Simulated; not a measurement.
# Which axis? Three views of CaHBr

CaHBr, tetragonal, space group P4/nmm (No. 129); a = 3.834 Å and c = 8.228 Å. This is the relaxed structure, by r²SCAN.

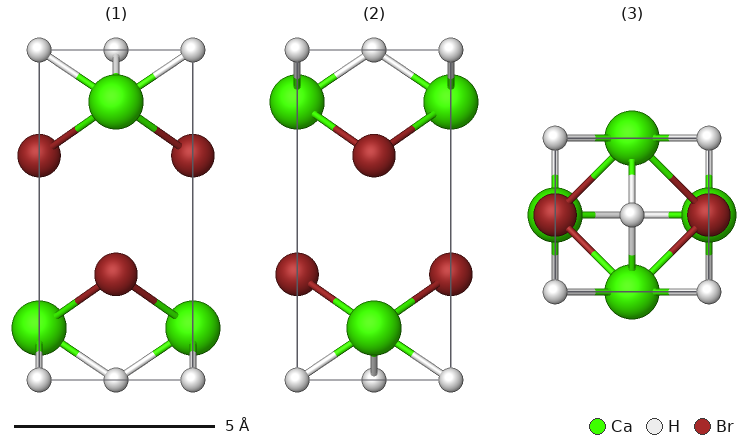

## Read from the plot

1. Which panel looks down c?

## Answers

1. Panel (3). Down c the outline of a tetragonal cell is a square, 3.83 Å on a side. The other two show rectangles of 3.83 by 8.23 Å.

Atoms that lie behind one another merge in such a view: the 18 balls drawn show at 12 places down a, 12 places down b and 9 places down c.

Measured cost: 22 s on 4 threads of Arm Neoverse V2, shared host (cell relaxation, r2SCAN, CaHBr, 6 atoms, k-mesh 6×6×4, cutoff 500 eV).
